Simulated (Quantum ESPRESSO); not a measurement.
# Electron bands of SrTiO₃

Tausonite (SrTiO₃) in the cubic space group Pm3̄m, with a = 3.905 Å. The bands below were computed with PBE in Quantum ESPRESSO (a plane-wave cutoff of 1034 eV). Dots are the computed points. Zero is the top of the valence band.

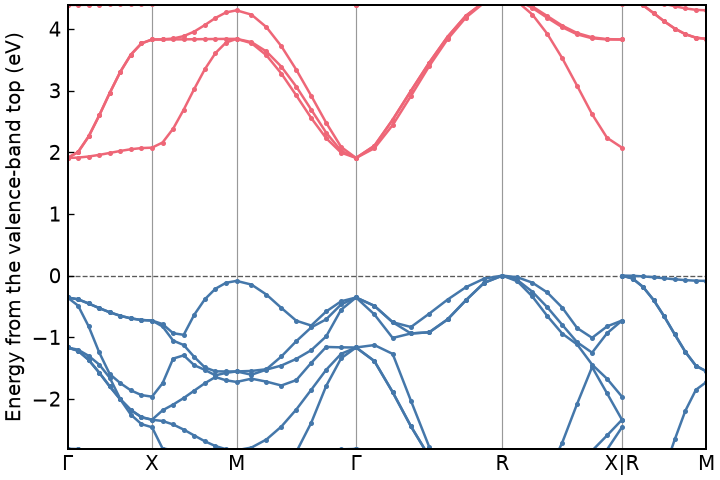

On the lines shown, the highest filled state is at R, the lowest empty one at Γ. The gap between them is 1.91 eV and indirect; the smallest vertical gap is 2.26 eV, at Γ. Gaps from PBE tend to fall short of measured ones, often by a third or more.

Wall times in the study that this comes from, which may hold more runs than are used here (Quantum ESPRESSO's pw.x, PBE, SrTiO3, 5 atoms, cutoff 76 Ry), all on 4 MPI ranks of Arm Neoverse V2, shared host:

| run | k-mesh | wall time |
| --- | --- | --- |
| SCF | 6×6×6 | 13 s |
| bands at fixed density | – | 8.9 s |

Each time is that of one step. Some steps read the files of earlier runs, which need not all be listed here.

[This study's Quantum ESPRESSO runs used version 7.5.]
